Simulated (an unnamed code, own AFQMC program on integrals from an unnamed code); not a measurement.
# SiGe2H7 (doublet): AFQMC on the coupled-cluster ladder as a fragment species, def2-TZVP

How near does AFQMC come to the top of the ladder for SiGe2H7 (doublet)?

The runs use the unnamed code, Gaussian basis, and an in-house AFQMC program on its integrals; all values are calculated; def2-TZVP, frozen cores.

To be run: PBE (unrestricted); CCSD(T) on UHF; CCSD(T) on UHF; r2SCAN (unrestricted); PBE0 (unrestricted); B3LYP (unrestricted); wB97M-V (unrestricted); B2PLYP (unrestricted); CCSD(T) on UHF; Phaseless AFQMC, CISD trial on UHF.

## (1) The geometry

The geometry is a PBE0/def2-SVP stationary point (not a proven minimum). No spin-orbit coupling is included. The filled d shell of Ge counts as core when cores are frozen.

10 atoms, charge 0, spin multiplicity 2.

Atoms are counted from 1 here; the program's logs count them from 0.

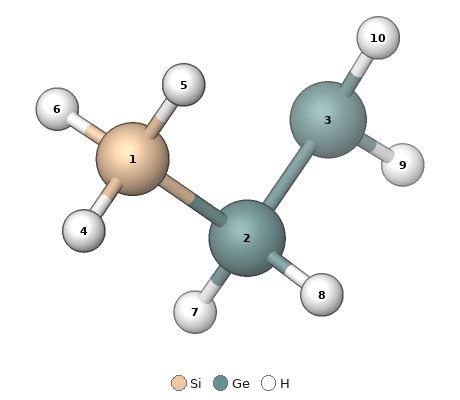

The structure; silicon light orange, germanium teal, hydrogen white; atoms are numbered from 1 in the order of the file.

## (2) PBE (unrestricted)

Input file in.yaml:

```yaml
crystal:
  periodic: [false, false, false]
  atoms:
    - {symbol: Si, position_ang: [1.157656, 1.961016, -1.130162]}
    - {symbol: Ge, position_ang: [0.046443, -0.051486, -1.763759]}
    - {symbol: Ge, position_ang: [-1.285883, -0.888825, 0.084374]}
    - {symbol: H, position_ang: [1.957153, 2.505180, -2.270095]}
    - {symbol: H, position_ang: [0.149188, 2.983024, -0.714217]}
    - {symbol: H, position_ang: [2.072343, 1.687986, 0.019794]}
    - {symbol: H, position_ang: [1.075846, -1.135311, -2.142574]}
    - {symbol: H, position_ang: [-0.839098, 0.207483, -3.004972]}
    - {symbol: H, position_ang: [-2.024833, -2.211640, -0.228041]}
    - {symbol: H, position_ang: [-2.304615, 0.150353, 0.609322]}
basis:
  gaussian: {orbitals: def2-TZVP}
magnetization: {spin_polarized: true, initial_magnetization: 1}
hamiltonian: {xc: {name: PBE}}
output: {orbitals: {seedname: orbitals}}
```

The run is started by

```
dft run in.yaml --threads 2 --pin off --events-out ev --progress --plain --max-ram 11520MiB --backend cpu
```

What it wrote:

```text
Functional definition: PBE
  name "PBE"
  cite "Perdew, Burke & Ernzerhof, Phys. Rev. Lett. 77, 3865 (1996) doi:10.1103/PhysRevLett.77.3865"
  parent pbe
  parameter kappa = 0.804
  parameter beta = 0.06672455060314922
  exchange = pbe_x(kappa = kappa, mu = beta*pi^2/3)
  correlation = pbe_c(beta = beta)
1276 factors; their error is unknown
mean field evaluation 1: about -121003.8395 eV, gradient 2.5e1 eV
mean field evaluation 2: about -121004.3132 eV, gradient 2.9e1 eV
mean field evaluation 4: about -121005.7926 eV, gradient 7.3e-1 eV
mean field evaluation 8: about -121005.7625 eV, gradient 6.8e-2 eV
mean field evaluation 16: about -121005.7625 eV, gradient 2.3e-5 eV
mean field -121005.76250147 eV, -4446.8797512773 hartree, gradient 8.9e-6 eV, S^2 0.752362; 0 other end points of the search recorded, 0 dependent functions left out
reference -121005.76255082 eV, -4446.8797530908 hartree; 43, 42 occupied and 132, 133 virtual orbitals, 1276 factors
Total energy: -121005.76255082 eV, -4446.8797530908 hartree
```

Wall time 3.8 s (2 threads of AMD EPYC 7R13 (Zen 3), shared host); peak memory 5.7 GiB.

From the report: ⟨S²⟩ of the determinant 0.752 (pure doublet: 0.75).

## (3) CCSD(T) on UHF

in.yaml: that of step 2 with these lines changed.

```diff
@@ -16,3 +16,2 @@
 magnetization: {spin_polarized: true, initial_magnetization: 1}
-hamiltonian: {xc: {name: PBE}}
-output: {orbitals: {seedname: orbitals}}
+correlation: {method: ccsd_t, electrons: outside_noble_gas, hamiltonian_folder: ham}
```

The run is started by

```
dft run in.yaml --threads 2 --pin off --events-out ev --progress --plain --max-ram 34560MiB --backend cuda --devices 0, --max-vram 37GiB
```

What it wrote, shortened:

```text
Functional definition: HF
  name "HF"
  cite "Fock, Z. Phys. 61, 126 (1930) doi:10.1007/BF01340294"
  parent pbe
[...]
1219 factors; integrals over basis functions are off by at most 8.8e-4 eV
[...]
mean field -120919.94895968 eV, -4443.7261617829 hartree, gradient 5.5e-6 eV, S^2 0.758035; 0 other end points of the search recorded, 0 dependent functions left out
33 core orbitals not correlated: weight in the atoms' cores, before any rotation towards them, 1.000 or more for the frozen orbitals, at most 0.000 for the correlated occupied ones
reference -120919.94895968 eV, -4443.7261617829 hartree; 10, 9 occupied and 132, 133 virtual orbitals, 1219 factors
second order -9.00715772 eV of doubles, -0.00000000 eV of singles
cycle   1  -10.31156072 eV  change    -1.3e0 eV  update   9.0e-2
[...]
cycle  10  -10.80570246 eV  change    7.6e-6 eV  update   1.5e-5
perturbative correction -0.35760203 eV, -0.0131416323 hartree
Total energy: -120931.11226417 eV, -4444.1364056561 hartree
```

It took 4.2 s on 1 × NVIDIA H100 80GB HBM3 with 2 threads of AMD EPYC 7R13 (Zen 3), shared host; peak host memory 5.7 GiB.

From the report: ⟨S²⟩ of the determinant 0.758 (pure doublet: 0.75); correlation -11.1633 eV; T1 0.014; largest double amplitude 0.03.

This run also writes the integrals to the folder ham.

## (4) CCSD(T) on UHF

in.yaml: that of step 3 with these lines changed.

```diff
@@ -14,4 +14,4 @@
 basis:
-  gaussian: {orbitals: def2-TZVP}
+  gaussian: {orbitals: def2-TZVPP}
 magnetization: {spin_polarized: true, initial_magnetization: 1}
-correlation: {method: ccsd_t, electrons: outside_noble_gas, hamiltonian_folder: ham}
+correlation: {method: ccsd_t, electrons: outside_noble_gas}
```

Launched as before.

What it wrote, shortened:

```text
Functional definition: HF
  name "HF"
  cite "Fock, Z. Phys. 61, 126 (1930) doi:10.1007/BF01340294"
  parent pbe
[...]
1407 factors; integrals over basis functions are off by at most 8.8e-4 eV
[...]
mean field -120919.98028069 eV, -4443.7273128088 hartree, gradient 3.6e-6 eV, S^2 0.758144; 0 other end points of the search recorded, 0 dependent functions left out
33 core orbitals not correlated: weight in the atoms' cores, before any rotation towards them, 1.000 or more for the frozen orbitals, at most 0.000 for the correlated occupied ones
reference -120919.98028069 eV, -4443.7273128088 hartree; 10, 9 occupied and 193, 194 virtual orbitals, 1407 factors
second order -9.57074243 eV of doubles, -0.00000000 eV of singles
cycle   1  -10.80614187 eV  change    -1.2e0 eV  update   8.8e-2
[...]
cycle  10  -11.28945183 eV  change    8.4e-6 eV  update   1.6e-5
perturbative correction -0.37889688 eV, -0.0139242035 hartree
Total energy: -120931.64862939 eV, -4444.1561167147 hartree
```

Run time: 3.2 s. Hardware: 1 × NVIDIA H100 80GB HBM3 with 2 threads of AMD EPYC 7R13 (Zen 3), shared host; peak host memory 5.7 GiB.

From the report: ⟨S²⟩ of the determinant 0.758 (pure doublet: 0.75); correlation -11.6683 eV; T1 0.013; largest double amplitude 0.03.

## (5) r2SCAN (unrestricted)

in.yaml: that of step 4 with these lines changed.

```diff
@@ -14,4 +14,4 @@
 basis:
-  gaussian: {orbitals: def2-TZVPP}
+  gaussian: {orbitals: def2-TZVP}
 magnetization: {spin_polarized: true, initial_magnetization: 1}
-correlation: {method: ccsd_t, electrons: outside_noble_gas}
+hamiltonian: {xc: {name: r2SCAN}}
```

The run is started by

```
dft run in.yaml --threads 2 --pin off --events-out ev --progress --plain --max-ram 11520MiB --backend cpu
```

What it wrote:

```text
Functional definition: r2SCAN
  name "r2SCAN"
  cite "Furness, Kaplan, Ning, Perdew & Sun, J. Phys. Chem. Lett. 11, 8208 (2020) doi:10.1021/acs.jpclett.0c02405"
  cite "Furness, Kaplan, Ning, Perdew & Sun, J. Phys. Chem. Lett. 11, 9248 (2020) doi:10.1021/acs.jpclett.0c03077"
  parent r2scan
  parameter k0 = 0.174
  parameter k1 = 0.065
  parameter a1 = 4.9479
  exchange = r2scan_x(k0 = k0, k1 = k1, a1 = a1)
  correlation = r2scan_c
1276 factors; their error is unknown
mean field evaluation 1: about -121025.0611 eV, gradient 1.9e1 eV
mean field evaluation 2: about -121025.5603 eV, gradient 1.9e1 eV
mean field evaluation 4: about -121026.2230 eV, gradient 6.0e-1 eV
mean field evaluation 8: about -121026.2009 eV, gradient 6.1e-2 eV
mean field evaluation 16: about -121026.2010 eV, gradient 4.6e-5 eV
mean field -121026.20096342 eV, -4447.6308509004 hartree, gradient 4.6e-5 eV, S^2 0.754993; 0 other end points of the search recorded, 0 dependent functions left out
reference -121026.20098045 eV, -4447.6308515260 hartree; 43, 42 occupied and 132, 133 virtual orbitals, 1276 factors
Total energy: -121026.20098045 eV, -4447.6308515260 hartree
```

Run time: 8.5 s. Hardware: 2 threads of AMD EPYC 7R13 (Zen 3), shared host; peak memory 5.7 GiB.

From the report: ⟨S²⟩ of the determinant 0.755 (pure doublet: 0.75).

## (6) PBE0 (unrestricted)

in.yaml: that of step 5 with these lines changed.

```diff
@@ -16,2 +16,3 @@
 magnetization: {spin_polarized: true, initial_magnetization: 1}
-hamiltonian: {xc: {name: r2SCAN}}
+hamiltonian: {xc: {name: PBE0}}
+output: {orbitals: {seedname: orbitals}}
```

Same command.

What it wrote:

```text
Functional definition: PBE0
  name "PBE0"
  cite "Adamo & Barone, J. Chem. Phys. 110, 6158 (1999) doi:10.1063/1.478522"
  cite "Perdew, Burke & Ernzerhof, Phys. Rev. Lett. 77, 3865 (1996) doi:10.1103/PhysRevLett.77.3865"
  parent pbe
  parameter a = 0.25
  parameter kappa = 0.804
  parameter beta = 0.06672455060314922
  exchange = (1 - a)*pbe_x(kappa = kappa, mu = beta*pi^2/3) + a*exact_x
  correlation = pbe_c(beta = beta)
1378 factors; their error is unknown
mean field evaluation 1: about -121008.4608 eV, gradient 1.6e1 eV
mean field evaluation 2: about -121008.8195 eV, gradient 1.5e1 eV
mean field evaluation 4: about -121009.1776 eV, gradient 3.7e-1 eV
mean field evaluation 8: about -121009.1755 eV, gradient 5.2e-2 eV
mean field evaluation 16: about -121009.7494 eV, gradient 8.3e-5 eV
mean field -121009.74943635 eV, -4447.0262684317 hartree, gradient 8.3e-5 eV, S^2 0.753169; 0 other end points of the search recorded, 0 dependent functions left out
reference -121009.74947378 eV, -4447.0262698073 hartree; 43, 42 occupied and 132, 133 virtual orbitals, 1378 factors
Total energy: -121009.74947378 eV, -4447.0262698073 hartree
```

It took 6.5 s on 2 threads of AMD EPYC 7R13 (Zen 3), shared host; peak memory 5.7 GiB.

From the report: ⟨S²⟩ of the determinant 0.753 (pure doublet: 0.75).

## (7) B3LYP (unrestricted)

in.yaml: that of step 6 with these lines changed.

```diff
@@ -16,3 +16,2 @@
 magnetization: {spin_polarized: true, initial_magnetization: 1}
-hamiltonian: {xc: {name: PBE0}}
-output: {orbitals: {seedname: orbitals}}
+hamiltonian: {xc: {name: B3LYP}}
```

The command is unchanged.

What it wrote, shortened:

```text
Functional definition: B3LYP
  name "B3LYP"
  cite "Stephens, Devlin, Chabalowski & Frisch, J. Phys. Chem. 98, 11623 (1994) doi:10.1021/j100096a001"
  cite "Becke, Phys. Rev. A 38, 3098 (1988) doi:10.1103/PhysRevA.38.3098"
  cite "Lee, Yang & Parr, Phys. Rev. B 37, 785 (1988) doi:10.1103/PhysRevB.37.785"
  cite "Vosko, Wilk & Nusair, Can. J. Phys. 58, 1200 (1980) doi:10.1139/p80-159"
[...]
1347 factors; their error is unknown
[...]
mean field -121030.80023650 eV, -4447.7998710686 hartree, gradient 3.1e-5 eV, S^2 0.752016; 0 other end points of the search recorded, 0 dependent functions left out
reference -121030.80054602 eV, -4447.7998824432 hartree; 43, 42 occupied and 132, 133 virtual orbitals, 1347 factors
Total energy: -121030.80054602 eV, -4447.7998824432 hartree
```

It took 8 s on 2 threads of AMD EPYC 7R13 (Zen 3), shared host; peak memory 5.7 GiB.

From the report: ⟨S²⟩ of the determinant 0.752 (pure doublet: 0.75).

## (8) wB97M-V (unrestricted)

in.yaml: that of step 7 with these lines changed.

```diff
@@ -16,2 +16,3 @@
 magnetization: {spin_polarized: true, initial_magnetization: 1}
-hamiltonian: {xc: {name: B3LYP}}
+hamiltonian: {xc: {name: wB97M-V}}
+output: {orbitals: {seedname: orbitals}}
```

Same command.

What it wrote, shortened:

```text
Functional definition: wB97M-V
  name "wB97M-V"
  cite "Mardirossian & Head-Gordon, J. Chem. Phys. 144, 214110 (2016) doi:10.1063/1.4952647"
  cite "Becke, J. Chem. Phys. 107, 8554 (1997) doi:10.1063/1.475007"
  cite "Vydrov & Van Voorhis, J. Chem. Phys. 133, 244103 (2010) doi:10.1063/1.3521275"
  # Of w^i u^j: cxij and so on, Table III.
[...]
  gx(w, u) = 1 - cx + cx01*u + cx10*w
  gss(w, u) = css00 + css04*u^4 + css10*w + css20*w^2 + css43*w^4*u^3
  gos(w, u) = cos00 + cos10*w + (cos20 + cos21*u)*w^2 + (cos60 + cos61*u)*w^6
[...]
      + integral(e_c_pw_mod_opposite_spin*gos(b97_w_opposite, b97_u_opposite)) + vv10(b, c)
1332 factors; their error is unknown
318 factors; integrals over basis functions are off by at most 9.9e-6 eV
[...]
mean field -121019.77641441 eV, -4447.3947530789 hartree, gradient 6.8e-5 eV, S^2 0.751957; 0 other end points of the search recorded, 0 dependent functions left out
reference -121019.77647177 eV, -4447.3947551867 hartree; 43, 42 occupied and 132, 133 virtual orbitals, 1332 factors
Total energy: -121019.77647177 eV, -4447.3947551867 hartree
```

It took 21 s on 2 threads of AMD EPYC 7R13 (Zen 3), shared host; peak memory 5.7 GiB.

From the report: ⟨S²⟩ of the determinant 0.752 (pure doublet: 0.75).

## (9) B2PLYP (unrestricted)

in.yaml: that of step 8 with these lines changed.

```diff
@@ -16,3 +16,3 @@
 magnetization: {spin_polarized: true, initial_magnetization: 1}
-hamiltonian: {xc: {name: wB97M-V}}
-output: {orbitals: {seedname: orbitals}}
+hamiltonian: {xc: {name: B2PLYP}}
+correlation: {electrons: outside_noble_gas}
```

Same command.

What it wrote, shortened:

```text
Functional definition: B2PLYP
  name "B2PLYP"
  cite "Grimme, J. Chem. Phys. 124, 034108 (2006) doi:10.1063/1.2148954"
  cite "Becke, Phys. Rev. A 38, 3098 (1988) doi:10.1103/PhysRevA.38.3098"
  cite "Lee, Yang & Parr, Phys. Rev. B 37, 785 (1988) doi:10.1103/PhysRevB.37.785"
[...]
1219 factors; integrals over basis functions are off by at most 8.8e-4 eV
[...]
mean field -120998.08032438 eV, -4446.5974364763 hartree, gradient 2.0e-6 eV, S^2 0.753783; 0 other end points of the search recorded, 0 dependent functions left out
33 core orbitals not correlated: weight in the atoms' cores, before any rotation towards them, 0.999 or more for the frozen orbitals, at most 0.000 for the correlated occupied ones
reference -120998.08052217 eV, -4446.5974437449 hartree; 10, 9 occupied and 132, 133 virtual orbitals, 1219 factors
second order -11.27611968 eV of doubles, -0.00000000 eV of singles
Total energy: -121001.12507448 eV, -4446.7093289788 hartree
```

It took 8.5 s on 2 threads of AMD EPYC 7R13 (Zen 3), shared host; peak memory 5.7 GiB.

From the report: ⟨S²⟩ of the determinant 0.754 (pure doublet: 0.75).

## (10) CCSD(T) on UHF

in.yaml: that of step 9 with these lines changed.

```diff
@@ -14,5 +14,4 @@
 basis:
-  gaussian: {orbitals: def2-TZVP}
+  gaussian: {orbitals: "def2-QZVPP.json"}
 magnetization: {spin_polarized: true, initial_magnetization: 1}
-hamiltonian: {xc: {name: B2PLYP}}
-correlation: {electrons: outside_noble_gas}
+correlation: {method: ccsd_t, electrons: outside_noble_gas}
```

The run is started by

```
dft run in.yaml --threads 2 --pin off --events-out ev --progress --plain --max-ram 34560MiB --backend cuda --devices 0, --max-vram 37GiB
```

What it wrote, shortened:

```text
Functional definition: HF
  name "HF"
  cite "Fock, Z. Phys. 61, 126 (1930) doi:10.1007/BF01340294"
  parent pbe
[...]
2828 factors; integrals over basis functions are off by at most 1.0e-3 eV
[...]
mean field -120922.51382005 eV, -4443.8204186632 hartree, gradient 3.1e-6 eV, S^2 0.758448; 0 other end points of the search recorded, 0 dependent functions left out
33 core orbitals not correlated: weight in the atoms' cores, before any rotation towards them, 1.000 or more for the frozen orbitals, at most 0.000 for the correlated occupied ones
reference -120922.51382005 eV, -4443.8204186632 hartree; 10, 9 occupied and 415, 416 virtual orbitals, 2828 factors
second order -10.22010199 eV of doubles, -0.00000000 eV of singles
cycle   1  -11.31550320 eV  change    -1.1e0 eV  update   8.7e-2
[...]
cycle  10  -11.79898107 eV  change    2.1e-5 eV  update   1.6e-5
perturbative correction -0.42362525 eV, -0.0155679409 hartree
Total energy: -120934.73642637 eV, -4444.2695911606 hartree
```

Wall time 65 s (1 × NVIDIA H100 80GB HBM3 with 2 threads of AMD EPYC 7R13 (Zen 3), shared host); peak host memory 5.7 GiB.

From the report: ⟨S²⟩ of the determinant 0.758 (pure doublet: 0.75); correlation -12.2226 eV; T1 0.014; largest double amplitude 0.02.

## (11) Phaseless AFQMC, CISD trial on UHF

It reads the integrals that the CCSD(T) run on this determinant wrote.

The run is started by

```
afqmc ham --method phaseless --trial cisd --walkers 500 --populations 10 --least-time 60 --time-step 0.005 --steps-per-block 50 --equilibration-blocks 28 --max-blocks 4000 --target-error 0.00026 --factor-cut 1e-05 --start spin_pure --seed 9708 --release-times 0.24,0.51,0.99,1.5 --release-step 0.03 --release-every 4 --taylor-order 6
```

What it wrote:

```text
orbitals 142  electrons 10 9  factors 1109 of 1219
reference energy -4443.72616178 Eh
CCSD correlation -0.39710266 Eh in 12 cycles, weight of the determinant in the CISD state 0.8045
energy of the start -4444.122885 Eh
 block  time / (1/Eh)  mean weight  energy / Eh
     1     0.250  0.9988  -4444.110204
     2     0.500  1.0009  -4444.112735
     3     0.750  1.0007  -4444.117191
     4     1.000  1.0008  -4444.121765
     5     1.250  1.0010  -4444.126622
     6     1.500  0.9999  -4444.129656
     7     1.750  0.9998  -4444.130062
     8     2.000  0.9998  -4444.132037
     9     2.250  1.0000  -4444.133266
    10     2.500  1.0000  -4444.135015
    13     3.250  0.9999  -4444.136213
    17     4.250  1.0002  -4444.138135
    21     5.250  1.0002  -4444.142197
    25     6.250  1.0011  -4444.135274
    29     7.250  0.9998  -4444.135147
    33     8.250  0.9998  -4444.140361
    37     9.250  1.0005  -4444.139241
    41    10.250  1.0010  -4444.136972
    45    11.250  0.9998  -4444.138828
    49    12.250  0.9996  -4444.137753
    53    13.250  1.0016  -4444.136742
    57    14.250  1.0007  -4444.138375
    61    15.250  0.9990  -4444.140628
    65    16.250  0.9998  -4444.136155
    69    17.250  1.0000  -4444.136842
    73    18.250  0.9994  -4444.137402
    77    19.250  1.0001  -4444.139386
    81    20.250  1.0004  -4444.138172
    85    21.250  0.9994  -4444.136008
    89    22.250  0.9999  -4444.137320
    93    23.250  0.9991  -4444.140403
    97    24.250  0.9992  -4444.138209
   101    25.250  1.0014  -4444.136015
   105    26.250  0.9997  -4444.141461
   109    27.250  1.0005  -4444.142005
   113    28.250  0.9990  -4444.139430
   117    29.250  1.0009  -4444.143730
   121    30.250  1.0000  -4444.141459
   125    31.250  0.9999  -4444.141314
   129    32.250  0.9992  -4444.140192
   133    33.250  1.0007  -4444.139413
   137    34.250  0.9996  -4444.138954
   141    35.250  1.0000  -4444.139935
   145    36.250  0.9998  -4444.139808
   149    37.250  0.9993  -4444.137523
   153    38.250  1.0004  -4444.136573
   157    39.250  1.0001  -4444.137317
   161    40.250  1.0010  -4444.137449
   165    41.250  0.9987  -4444.135069
   169    42.250  1.0006  -4444.138308
   173    43.250  0.9993  -4444.137405
   177    44.250  1.0000  -4444.140871
   181    45.250  0.9978  -4444.140521
error from the spread of 10 populations
released: time / (1/Eh)  energy / Eh  error  mean overlap
  0.24  -4444.138778  0.000465  0.9926
  0.51  -4444.139270  0.000378  0.9890
  0.99  -4444.139564  0.000560  0.9816
  1.50  -4444.139087  0.000674  0.9842
energy -4444.138645 +/- 0.000420 Eh
```

Energy -120931.1732 ± 0.0114 eV. Caveats: constraint bias not in the error; error above the target.

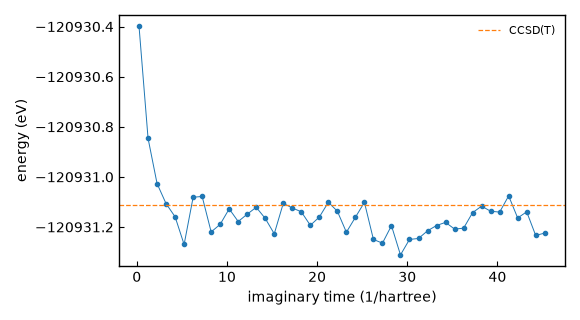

Block energies along the walk.

## (12) All levels side by side

On the UHF determinant, counted from CCSD(T) (a yardstick, not exact):

| level | energy (eV) | from CCSD(T) (kcal/mol) | statistical error (kcal/mol) |
| --- | --- | --- | --- |
| HF | -120919.9490 | +257.43 |  |
| MP2 | -120928.9561 | +49.72 |  |
| CCSD | -120930.7547 | +8.25 |  |
| CCSD(T) | -120931.1123 | 0.00 |  |
| Phaseless AFQMC, CISD trial, step 0.005, 500 walkers | -120931.1732 | -1.41 | 0.26 |

The functionals' totals stand on their own zeros and serve differences with other points: PBE -121005.763 eV; r2SCAN -121026.201 eV; PBE0 -121009.749 eV; B3LYP -121030.801 eV; wB97M-V -121019.776 eV; B2PLYP -121001.125 eV.

## (13) Results

```
                                       quantity                  value
Phaseless AFQMC, CISD trial on UHF from CCSD(T)  -1.41 ± 0.26 kcal/mol
```

On UHF the phaseless walk with the CISD trial lies -1.41 kcal/mol from CCSD(T), 5 times its error bar. Error bars are statistical and leave out the constraint, the time step and what remains of the start.
